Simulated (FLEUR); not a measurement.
## Sn: 5 runs along one coordinate

System: Sn (Fd-3m, 2 atoms in the cell).
Method: Kohn-Sham DFT of a periodic cell, MJW, all-electron, no spin polarisation (FLEUR MaX-R8.1 (later development tree)).

The 5 runs differ only in the geometry, by an even scaling of the cell at fixed fractional positions. The structure derives from an entry of the Crystallography Open Database.

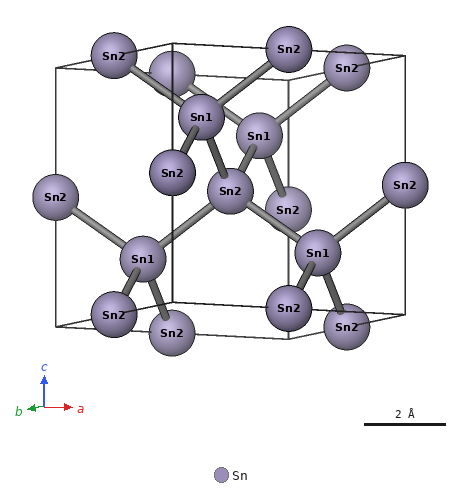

Figure 1. The structure of run 3 (ball-and-stick view of the cell 4 times as large as that of the calculation, set on its symmetry axes, seen at an oblique angle; atoms are numbered from 1 in the order of the input).

**Input of run 3**
```
<?xml version="1.0" encoding="UTF-8" standalone="no"?>
<fleurInput fleurInputVersion="0.39">
   <comment>
      Sn                                                                                                  
   </comment>
   <calculationSetup>
      <cutoffs Kmax="4.12" Gmax="12.8" GmaxXC="12.8" numbands="0"/>
      <scfLoop itmax="60" minDistance="0.00001" maxIterBroyd="15" imix="Anderson" alpha="0.05" precondParam="0.0" spinf="2.0" sdNocoIR="T"/>
      <coreElectrons ctail="T" frcor="F" kcrel="0" coretail_lmax="0"/>
      <xcFunctional name="mjw" relativisticCorrections="F"/>
      <magnetism jspins="1"/>
      <soc l_soc="F" theta="0.0" phi="0.0" spav="F"/>
      <expertModes spex="0" secvar="F"/>
      <geometryOptimization l_f="F" forcealpha="1.0" forcemix="BFGS" epsdisp="0.00001" epsforce="0.00001"/>
      <ldaU l_linMix="F" mixParam="0.05" spinf="1.0"/>
   </calculationSetup>
   <cell>
      <bzIntegration valenceElectrons="44.0" mode="hist" fermiSmearingEnergy="0.00183747">
         <kPointListSelection listName="default-1"/>
         <!-- k-points included here -->
         <xi:include xmlns:xi="http://www.w3.org/2001/XInclude" href="kpts.xml"> </xi:include>
      </bzIntegration>
      <!-- symmetry operations included here -->
      <xi:include xmlns:xi="http://www.w3.org/2001/XInclude" href="sym.xml"> </xi:include>
      <bulkLattice scale="1.0000000000">
         <bravaisMatrix>
            <row-1>    0.0000000000000000     6.1101323589473129     6.1101323589473129</row-1>
            <row-2>    6.1101323589473129     0.0000000000000000     6.1101323589473129</row-2>
            <row-3>    6.1101323589473129     6.1101323589473129     0.0000000000000000</row-3>
         </bravaisMatrix>
      </bulkLattice>
   </cell>
   <atomSpecies>
      <species name="Tin (Sn)" element="Sn" atomicNumber="50">
         <mtSphere radius="2.38" gridPoints="811" logIncrement="0.016"/>
         <atomicCutoffs lmax="10" lnonsphr="8"/>
         <electronConfig flipSpins="F">
            <coreConfig>(1s1/2) (2s1/2) (2p1/2) (2p3/2) (3s1/2) (3p1/2) (3p3/2) (3d3/2) (3d5/2)</coreConfig>
            <valenceConfig>(4s1/2) (4p1/2) (4p3/2) (5s1/2) (4d3/2) (4d5/2) (5p1/2) (5p3/2)</valenceConfig>
            <stateOccupation state="(5p1/2)" spinUp="0.333333" spinDown="0.333333"/>
            <stateOccupation state="(5p3/2)" spinUp="0.666667" spinDown="0.666667"/>
         </electronConfig>
         <energyParameters s="5" p="5" d="4" f="4"/>
         <lo type="SCLO" l="0" n="4" eDeriv="0"/>
         <lo type="SCLO" l="1" n="4" eDeriv="0"/>
         <lo type="SCLO" l="1" n="4" eDeriv="1"/>
         <lo type="SCLO" l="2" n="4" eDeriv="2"/>
         <lo type="SCLO" l="3" n="4" eDeriv="2"/>
      </species>
   </atomSpecies>
   <atomGroups>
      <atomGroup species="Tin (Sn)">
         <relPos label="                   1">-3.000/8.000 -3.000/8.000 -3.000/8.000</relPos>
         <relPos label="                   2">3.000/8.000 3.000/8.000 3.000/8.000</relPos>
         <force calculate="T" relaxXYZ="TTT"/>
      </atomGroup>
   </atomGroups>
   <output dos="F" band="F" slice="F">
      <checks vchk="F" cdinf="F"/>
      <bandDOS minEnergy="-.5*Htr" maxEnergy="0.5*Htr" sigma="0.015" storeEVData="T"/>
      <vacuumDOS vacdos="F" integ="F" star="F" nstars="0" locx1="0.0" locy1="0.0" locx2="0.0" locy2="0.0" nstm="0" tworkf="0.0"/>
      <unfoldingBand unfoldBand="F" supercellX="1" supercellY="1" supercellZ="1"/>
      <plotting iplot="0" polar="F">
         <plot TwoD="T" vec1="  1.0  0.0  0.0" vec2="  0.0  1.0  0.0" vec3="  0.0  0.0  1.0" zero="  0.0  0.0  0.0" file="plot"/>
      </plotting>
      <chargeDensitySlicing numkpt="0" minEigenval="0.0" maxEigenval="0.0" nnne="0" pallst="F"/>
      <specialOutput eonly="F"/>
      <moessbauerParams electricFieldGradient="T" isomerShift="T" coreHyperfine="T" valenceHyperfine="T"/>
      <magneticCircularDichroism mcd="F" energyLo="-10.0" energyUp="0.0"/>
   </output>
  <!-- We include the file relax.xml here to enable relaxations (see documentation) -->
  <xi:include xmlns:xi="http://www.w3.org/2001/XInclude" href="relax.xml"> <xi:fallback/> </xi:include>
</fleurInput>
```

Command:
```bash
inpgen -f crystal.txt -profile fastHighL; fleur_MPI
```

Run 2 has the same physical settings and fractional positions; its lattice vectors (Å) are:
```
   0.000000    3.189644    3.189644
   3.189644    0.000000    3.189644
   3.189644    3.189644    0.000000
```

**Results, with one run withheld**

```csv
run,volume per atom (Å³),"free energy per atom, from the lowest run given (meV)"
1,31.775,22.52
2,32.451,?
3,33.803,0.00
4,35.155,5.13
5,35.831,12.59
```

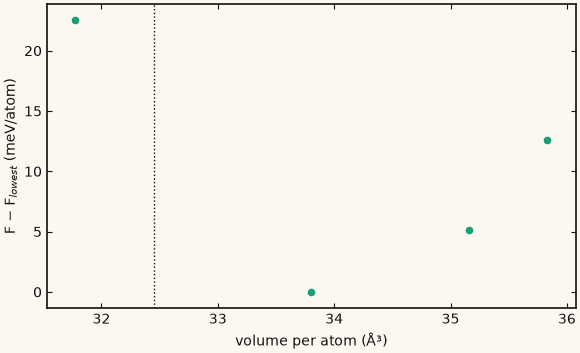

Figure 2. Free energy per atom of the runs given; the dotted line marks run 2.

What should run 2 give?

A quadratic polynomial in V^(−2/3) (the Birch–Murnaghan form), fitted to the 4 runs given, misses them by at most 0.02 meV per atom. With x = V^(−2/3) − 0.09513 Å⁻², it reads F = −0.10969 − 391.21 x + 1.1788e+06 x² (meV per atom). At run 2 it gives 10.43 meV per atom, and the run itself gives 10.11. The fit has its minimum at 33.993 Å³ per atom, where V d²F/dV² gives 44.8 GPa: the bulk modulus at this level, since symmetry fixes the shape and the positions.

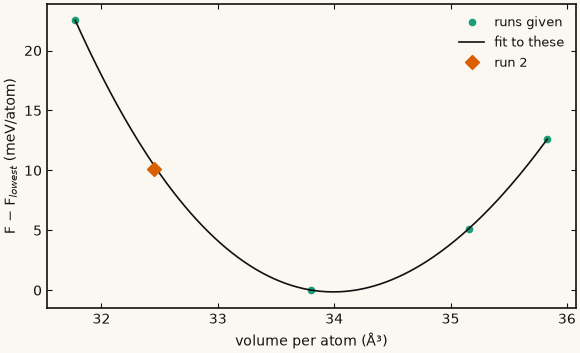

Figure 3. The fit and the withheld run.

**Output (run 2)**
```
Welcome to FLEUR        (www.flapw.de)
      MaX-Release 8.1          (www.max-centre.eu)

 ========== k-point set info ==========
 Selected k-point list: default-1
 k-point list type: mesh
 7 x 7 x 7
 Number of k points: 20

 ------------Calculation Setup---------------------------
 Number of MPI-tasks      :            1
 Number of PE/node        :            1
 Number of OMP-threads    :            1
 Most efficient MPI parallelization for:
           1           2           4           5          10          20
 Additional eigenvalue parallelization possible
 Number of basis functions:          601
 Approximate size of matrices (H+S) per k-point:         0.005 GB
 --------------------------------------------------------

 Iteration:     1   Distance:       5.45702802 me/bohr^3

 Iteration:     2   Distance:       5.12186940 me/bohr^3

 Iteration:     3   Distance:       1.62237982 me/bohr^3

 Iteration:     4   Distance:       0.25666282 me/bohr^3

 Iteration:     5   Distance:       0.20297546 me/bohr^3

 Iteration:     6   Distance:       0.02335679 me/bohr^3

 Iteration:     7   Distance:       0.01894077 me/bohr^3

 Iteration:     8   Distance:       0.00587007 me/bohr^3

 Iteration:     9   Distance:       0.00027814 me/bohr^3

 Iteration:    10   Distance:       0.00034181 me/bohr^3

 Iteration:    11   Distance:       0.00001033 me/bohr^3

 Iteration:    12   Distance:       0.00000116 me/bohr^3

 ********************************************************************
 Run finished successfully
 Stop message:
   all done
 ********************************************************************
```

Time and hardware: 5 timed runs behind this (MJW equation of state; inputs of 2 atoms) took 26 to 31 s of wall time each (median 29 s), on one thread of Arm Neoverse V1. The hosts were shared, so the times are rough.
